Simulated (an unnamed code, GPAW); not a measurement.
## ZnF2 (model structure): second-harmonic generation and kin

How strongly does ZnF2 (model structure) double the frequency of light? The cell was made here by substitution or stacking, whether or not such a phase is known. The cell is first relaxed with the unnamed code.

Method: DFT, RPBE, plane-wave PAW (GPAW data sets), scalar-relativistic, independent-particle second-harmonic generation, in GPAW 26.7.0.

## Step 1: The starting structure

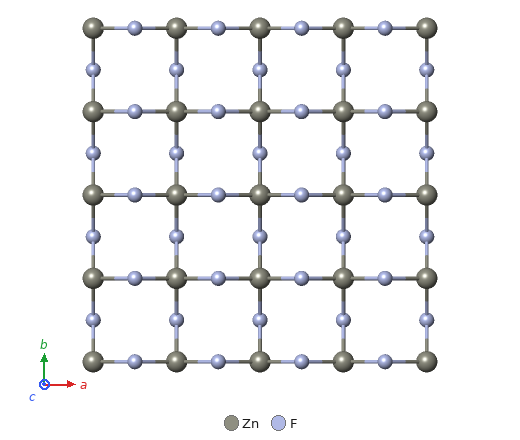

The cell as given, from above (zinc grey, fluorine light blue). 4×4×1 cells are drawn. Some periodic images of atoms are drawn too.

The cell holds 3 atoms: 1 Zn and 2 F. Its edges and angles: a = 2.781 Å, b = 2.781 Å, c = 27.809 Å, α = 90.0°, β = 90.0°, γ = 90.0°. All Cl replaced by F in a single layer of ZnCl2. Vacuum lies along c. The height across the vacuum is the one that the program set for its solve, not the one typed.

## Step 2: Relaxation

The structure was built or cut out here, so it is relaxed before any spectrum is computed.

This step: DFT, RPBE, plane-wave PAW, default files, scalar-relativistic, relaxation (unnamed code).

Input file input.yaml:

```yaml
crystal:
  lattice:
    - [2.78067485, 0.0, 0.0]
    - [0.0, 2.78067485, 0.0]
    - [0.0, 0.0, 18.6675]
  atoms:
    - { symbol: Zn, position: [0.0, 0.0, 0.5] }
    - { symbol: F, position: [0.5, 0.0, 0.55369536] }
    - { symbol: F, position: [0.0, 0.5, 0.44630464] }
  periodic: [true, true, false]
kpoints:
  mp_grid: { grid: [8, 8, 1] }
scf:
  occupations: { method: fermi_dirac, width: 0.05 }
hamiltonian:
  xc: rpbe
output:
  forces: true
  stress: true
  write_density: true
  write_potential: true
  elf: true
  volumetric_format: npy
relax:
  f_tol: 0.02
  max_steps: 50
  cell: {}
```

The run is started by

```
$ dft run input.yaml --threads 1 --pin off --max-ram 4096MiB --backend cpu --events-out ev --progress --plain --runs-dir out
```

Numbers of over 12 decimals in the logs are rounded to 6 here.

Log:

```text
[...]
--- Relaxed structure (12 steps of the walk, 12 accepted, 4 SCFs on fresh bases) ---
  F+E_penalty+E_count = -4946.46252329 eV   max|allowed force component| = 6.221e-4 eV/Å   (the final SCF, on the basis selected at the relaxed cell)
  cell:  # Å, volume = 334.1795 Å³
    - [3.466521, 0, 0]
    - [0, 3.466521, 0.0]
    - [0, 0.0, 27.809433]
  atoms:
    - { symbol: Zn, position: [0, 0, 0.335633] }
    - { symbol: F, position: [0.500000, 0, 0.368498] }
    - { symbol: F, position: [0, 0.500000, 0.302767] }
[key lines of the parts left out:]
SCF converged after 8 iterations
Free energy (F): -4946.462523 eV
Fermi energy:    -6.325505 eV
P = ½ c Tr σ = 0.0123 N/m
```

Elapsed: 1.8 min, on 1 thread of Arm Neoverse V1, shared host; peak memory 0.46 GiB.

With the open boundary the program solves in a cell lengthened to 27.8 Å along the normal; volumes below are of that cell.

Relaxation path:

```csv
step,energy less that of the first step (eV),largest force component (eV/Å),volume (Å³)
1,0.0000,5.6670,215.03
2,-1.4344,2.7459,237.01
3,-2.0482,0.8965,259.53
4,-2.1331,0.2161,272.00
5,-2.1370,0.0762,272.28
6,-2.1386,0.0014,271.04
7*,-2.3380,0.0374,271.04
8,-2.4463,0.0107,292.19
9,-2.4647,0.0626,317.13
10,-2.4688,0.0148,314.71
11*,-2.5411,0.0027,314.71
12,-2.5492,0.0012,325.20
13,-2.5466,0.0021,332.36
14*,-2.5598,0.0008,332.36
15,-2.5590,0.0009,334.18
16*,-2.5601,0.0006,334.18
```

Relaxation steps marked * repeat the geometry before them on a plane-wave basis chosen anew for their cell, so energy and pressure can jump there.

Forces are held to the 8 operations that the run works with; a distortion that breaks them can't arise in this run.

```csv
cell as run,before,after,change
a (Å),2.781,3.467,+24.7 %
b (Å),2.781,3.467,+24.7 %
```

The atoms that moved most (Å, along periodic axes as changes of fractional coordinates times the final cell, across vacuum about the mean position):

```csv
atom,dx,dy,dz,length
F3,0.000,0.000,0.088,0.088
F2,0.000,0.000,-0.088,0.088
```

Final coordinates:

```
Zn F
1.0
     3.46652    0.00000    0.00000
     0.00000    3.46652    0.00000
     0.00000    0.00000   27.80943
Zn F
1 2
Direct
  0.00000 0.00000 0.33563
  0.50000 0.00000 0.36850
  0.00000 0.50000 0.30277
```

The relaxation ends with a largest force component of 6.2e-4 eV/Å.

## Step 3: Ground state

First the ground state: is it a metal or has it a gap?

This step: DFT, RPBE, plane-wave PAW (GPAW data sets), scalar-relativistic, ground state (GPAW 26.7.0).

The cell differs from the one that the last finished run ended in (c 27.809 → 18.668 Å).

Input file gs.py:

```python
from ase import Atoms
from ase.dft.bandgap import bandgap
from gpaw import GPAW, PW, FermiDirac

atoms = Atoms(['Zn', 'F', 'F'],
              cell=[[3.466521108600, 0.000000000000, 0.000000000000],
                    [0.000000000000, 3.466521108600, 0.000000000000],
                    [0.000000000000, 0.000000000000, 18.667500000000]],
              scaled_positions=[[1.000000000000, 1.000000000000, 0.500000000000],
                                [0.500000000000, 0.000000000000, 0.548960222800],
                                [1.000000000000, 0.500000000000, 0.451039777200]],
              pbc=[True, True, False])
atoms.calc = GPAW(mode=PW(500), xc='RPBE', kpts={'size': (7, 7, 1), 'gamma': True},
                  occupations=FermiDirac(0.05), maxiter=150, txt='gs.txt')
print('energy (eV)', atoms.get_potential_energy())
print('Fermi level (eV)', atoms.calc.get_fermi_level())
print('valence electrons', atoms.calc.get_number_of_electrons())
print('gap (eV)', bandgap(atoms.calc, output=None)[0])
print('direct gap (eV)', bandgap(atoms.calc, direct=True, output=None)[0])
atoms.calc.write('gs.gpw')
```

The run is started by

```
$ OMP_NUM_THREADS=1 python gs.py
```

Log:

```text
__  _  _
 | _ |_)|_||  |
 |__||  | ||/\| - 26.7.0

Versions:
  Python: 3.12.14
  ASE:    3.29.0
  Numpy:  2.5.5
  Scipy:  1.18.1
  Libxc:  7.0.0

Input parameters:
  mode=PW(ecut=500.0),
  kpts=MonkhorstPack(size=(7, 7, 1), gamma=True),
  maxiter=150,
  occupations=Occupations(name='fermi-dirac', width=0.05, fixmagmom=False),
  xc=XC(name='RPBE')

Diagonalizing LCAO Hamiltonian
Converting LCAO to pw mode
   .--------.
[...]
|         15 |         1.247 |     0.000 |
|         16 |         1.956 |     0.000 |

Gap: 4.460 eV
Transition (v -> c):
  (s=0, k=2, n=12, [0.14, 0.14, 0.00]) -> (s=0, k=0, n=13, [0.00, 0.00, 0.00])
Direct/indirect transitions are different
Direct gap: 4.575 eV
Transition at: (s=0, k=0, n=12, [0.00, 0.00, 0.00])
vacuum-level: 1.466  # V

--- standard output ---
energy (eV) -10.344824
Fermi level (eV) -5.048497
valence electrons 26.0
gap (eV) 4.459904
direct gap (eV) 4.574571
[key lines of the parts left out:]
Converged in 11 steps
Free energy:     -10.344824
dipole moment: (-16.679630, -16.679630, 0.000003)  # |e|*Ang
```

Read-outs, printed or worked out from the files:

* energy: -10.34 eV
* Fermi energy: -5.048 eV
* gap on the k-mesh: 4.460 eV
* direct gap on the mesh: 4.575 eV
* electrons: 26

There is a gap, 4.46 eV on this mesh (points off the mesh can give less).

## Step 4: Momentum matrix elements

Second-order sums need momentum matrix elements between all pairs of bands on a mesh that isn't folded by the point group.

This step: DFT, RPBE, plane-wave PAW (GPAW data sets), scalar-relativistic, bands at fixed density, momentum matrix elements (GPAW 26.7.0).

Input file nlo.py:

```python
from ase.dft.bandgap import bandgap
from gpaw import GPAW, FermiDirac
from gpaw.nlopt.matrixel import make_nlodata

calc = GPAW('gs.gpw').fixed_density(kpts={'size': (16, 16, 1), 'gamma': True}, nbands=32, convergence={'bands': 26},
                                    occupations=FermiDirac(0.001), symmetry={'point_group': False, 'time_reversal': True}, txt='nlo.txt')
print('gap (eV)', bandgap(calc, output=None)[0])
print('direct gap (eV)', bandgap(calc, direct=True, output=None)[0])
print('top band over the Fermi level (eV)', min(calc.get_eigenvalues(kpt=k)[25] for k in range(len(calc.get_ibz_k_points()))) - calc.get_fermi_level())
calc.write('nlo.gpw', mode='all')
make_nlodata('nlo.gpw', ni=0, nf=26).write('mml.npz')
```

The run is started by

```
$ OMP_NUM_THREADS=1 python nlo.py
```

Log:

```text
Diagonalizing LCAO Hamiltonian
Converting LCAO to pw mode
convergence criteria:
- Maximum integral of absolute [eigenst]ate change: 4e-08 eV^2 / valence electron
maximum number of iterations: 150

SCF iterations
|iter     |      energy | eigst |  dens |
|iter:   1||             | +2.81 |       |
|iter:   2||             | +1.88 |       |
|iter:   3||             | +1.41 |       |
[...]
|iter:   8||             | -4.99 |       |
|iter:   9||             | -6.14 |       |
|iter:  10||             | -7.76c|       |
SCF steps: 10
  __  _  _
 | _ |_)|_||  |
[...]
Versions:
  Python: 3.12.14
  ASE:    3.29.0
  Numpy:  2.5.5
  Scipy:  1.18.1
  Libxc:  7.0.0

Input parameters:
  mode=PW(ecut=500.0),
  convergence={'bands': 26},
  gpts=array([18, 18, 98]),
  kpts=MonkhorstPack(size=(16, 16, 1), gamma=True),
  maxiter=150,
  nbands=32,
  occupations=Occupations(name='fermi-dirac', width=0.001, fixmagmom=False),
  parallel={},
  symmetry=Symmetry(point_group=False),
  xc=XC(name='RPBE')

--- standard output ---
gap (eV) 4.462084
direct gap (eV) 4.574571
top band over the Fermi level (eV) 12.060302
Calculating momentum matrix elements for spin channel 0.
```

## Step 5: Second-harmonic generation

The second-order response, which needs sums over three bands.

This step: DFT, RPBE, plane-wave PAW (GPAW data sets), scalar-relativistic, independent-particle second-harmonic generation (GPAW 26.7.0).

Input file shg.py:

```python
import numpy as np
from gpaw.mpi import world
from gpaw.nlopt.basic import NLOData
from gpaw.nlopt.shg import get_shg

nlodata = NLOData.load('mml.npz', comm=world)
w = np.linspace(0.05, 6, 121)
for pol in ['xxz', 'zxx']:
    x = get_shg(nlodata, freqs=w, eta=0.05, pol=pol, eshift=0.5, gauge='lg', out_name=f'shg_{pol}.npy')
    np.savetxt(f'shg_{pol}.txt', np.c_[w, x[1].real * 1e12, x[1].imag * 1e12], fmt='%.5g', header='eV, Re and Im chi(2) in pm/V')
```

The run is started by

```
$ OMP_NUM_THREADS=1 python shg.py
```

Log:

```text

--- standard output ---
Calculating SHG spectrum (in 1 cores).
Calculation in the lg gauge for element xxz.

Calculating SHG spectrum (in 1 cores).
Calculation in the lg gauge for element zxx.
```

Numbers from this step:

- largest chi(2) component at low energy: 0.5693 nm pm/V
- largest chi(2) at a resonance: 10.27 nm pm/V

Table of |χ(2)(−2ω;ω,ω)| by pump photon energy; values in nm pm/V:

```csv
pump photon energy (eV),xxz,zxx
0.25,0.573,0.0919
0.50,0.583,0.0978
0.75,0.601,0.108
1.00,0.627,0.124
1.25,0.666,0.147
1.50,0.721,0.181
1.75,0.799,0.231
2.00,0.920,0.308
2.25,1.13,0.437
2.50,1.71,0.939
2.75,1.55,1.88
3.00,1.25,1.05
3.25,2.84,1.11
3.50,2.39,1.58
3.75,2.73,1.92
4.00,5.00,2.83
4.25,3.95,6.25
4.50,7.88,3.79
4.75,9.09,3.80
5.00,6.76,5.03
5.25,4.20,5.37
5.50,1.96,4.69
5.75,1.63,2.60
6.00,4.05,5.90
```

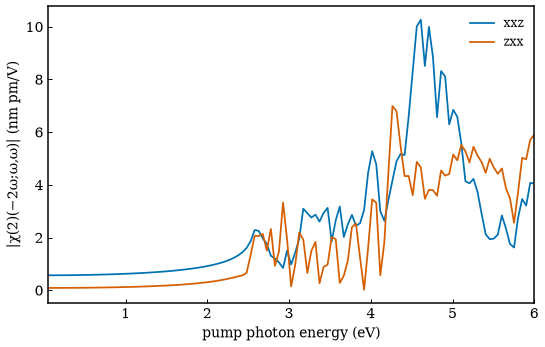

|χ(2)(−2ω;ω,ω)| against pump photon energy.

## Step 6: Shift current

The shift current is the intrinsic part of the bulk photovoltaic effect.

This step: DFT, RPBE, plane-wave PAW (GPAW data sets), scalar-relativistic, independent-particle shift current (GPAW 26.7.0).

Input file shift.py:

```python
import numpy as np
from ase.units import Ha
from gpaw.mpi import world
from gpaw.nlopt.basic import NLOData
from gpaw.nlopt.shift import get_shift

nlodata = NLOData.load('mml.npz', comm=world)
w = np.linspace(0.0, 8, 121)
for pol in ['xxz', 'zxx']:
    x = get_shift(nlodata, freqs=w, eta=0.1, pol=pol, eshift=0.5 / Ha, Etol=0.01, out_name=f'shift_{pol}.npy')
    np.savetxt(f'shift_{pol}.txt', np.c_[w, x[1].real * 1e6], fmt='%.5g', header='eV, sigma in uA/V^2')
```

The run is started by

```
$ OMP_NUM_THREADS=1 python shift.py
```

Log:

```text

--- standard output ---
Calculating shift current (in 1 cores).
Calculation for element xxz.

Calculating shift current (in 1 cores).
Calculation for element zxx.
```

Read-outs, printed or worked out from the files:

```
largest shift conductivity in size : 1.204 nm uA/V²
```

The shift-current conductivity by photon energy; values in nm uA/V²:

```csv
photon energy (eV),xxz,zxx
0.0,0,0
0.5,-2.9e-4,5.1e-5
1.0,-5.7e-4,1.0e-4
1.5,-8.3e-4,1.4e-4
2.0,-0.00104,1.7e-4
2.5,-0.00113,1.8e-4
3.0,-9.4e-4,1.1e-4
3.5,7.0e-5,-1.5e-4
4.0,0.00393,-9.7e-4
4.5,0.0248,-0.00433
5.0,0.573,-0.0437
5.5,-0.0855,-0.157
6.0,-0.144,-0.0434
6.5,0.0581,0.0260
7.0,0.0706,0.0851
7.5,0.0557,0.136
8.0,-0.0933,0.0297
```

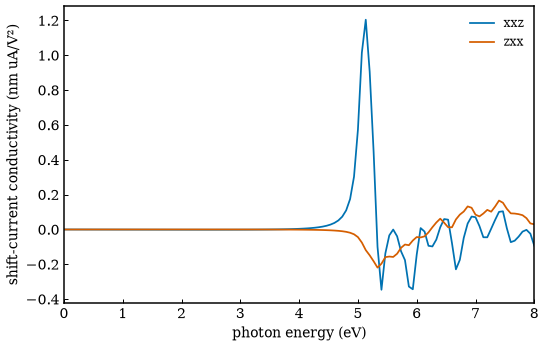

Shift-current conductivity against photon energy.

## Step 7: Scissors in SHG of 1.5 eV

The gap is opened by hand; the transitions move up and the static response falls.

This step: DFT, RPBE, plane-wave PAW (GPAW data sets), scalar-relativistic, independent-particle second-harmonic generation (GPAW 26.7.0).

Input file shg.py:

```python
import numpy as np
from gpaw.mpi import world
from gpaw.nlopt.basic import NLOData
from gpaw.nlopt.shg import get_shg

nlodata = NLOData.load('mml.npz', comm=world)
w = np.linspace(0.05, 6, 121)
for pol in ['xxz', 'zxx']:
    x = get_shg(nlodata, freqs=w, eta=0.05, pol=pol, eshift=1.5, gauge='lg', out_name=f'shg_{pol}.npy')
    np.savetxt(f'shg_{pol}.txt', np.c_[w, x[1].real * 1e12, x[1].imag * 1e12], fmt='%.5g', header='eV, Re and Im chi(2) in pm/V')
```

The run is started by

```
$ OMP_NUM_THREADS=1 python shg.py
```

Log:

```text

--- standard output ---
Calculating SHG spectrum (in 1 cores).
Calculation in the lg gauge for element xxz.

Calculating SHG spectrum (in 1 cores).
Calculation in the lg gauge for element zxx.
```

This step gave:

- largest chi(2) component at low energy: 0.4337 nm pm/V
- largest chi(2) at a resonance: 6.520 nm pm/V

The |χ(2)(−2ω;ω,ω)| by pump photon energy; values in nm pm/V:

```csv
pump photon energy (eV),xxz,zxx
0.5,0.441,0.0666
1.0,0.466,0.0810
1.5,0.514,0.110
2.0,0.602,0.165
2.5,0.780,0.281
3.0,1.47,0.825
3.5,1.01,0.784
4.0,1.89,1.36
4.5,3.62,2.34
5.0,4.92,2.51
5.5,4.07,3.09
6.0,1.73,4.45
```

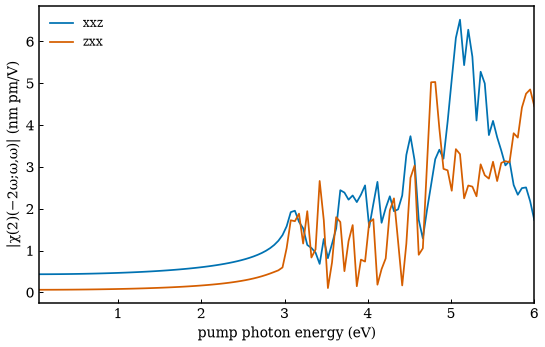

|χ(2)(−2ω;ω,ω)| against pump photon energy.

The low-energy χ(2) xxz goes from 0.569 to 0.434 nm pm/V.

## Step 8: Results

* largest chi(2) component at low energy (second-harmonic generation, xxz, scissors 0.5 eV): 0.569 nm pm/V
* largest shift conductivity in size (shift current, scissors 0.5 eV): 1.20 nm uA/V²
* largest chi(2) component at low energy (scissors in SHG of 1.5 eV, xxz): 0.434 nm pm/V

In words: χ(2) at low energy, read on the largest component that both runs hold, moves in “scissors in SHG of 1.5 eV” (-24 %). The largest component at low energy is 0.569 nm pm/V with a scissors shift of 0.5 eV; the highest resonance of the components run reaches 10 nm pm/V on the program's fine grid, a height that hangs on mesh and broadening. Heights and fine structure depend on the k-mesh and the broadening typed. These are independent-particle sums without local fields or excitons; the scissors shift is typed, and χ(2) falls as the gap grows. The scripts print values over the cell's volume; the tables give them times the cell height, 1.87 nm. Far below the gap xxz and zxx should agree (Kleinman symmetry); they don't here, so these values are doubtful.

[Machine, clock and banner lines and Python warnings are left out of the logs.]

[Logs are printed without paths, hosts, clocks, repeated set-up lines and the standing remarks that a program may print on its own settings, such as how far it seeks lower states.]

[Hosts, paths, dates, database ids (printed as entryN), source tags and the programs' standing remarks are cut or masked in the printed files.]
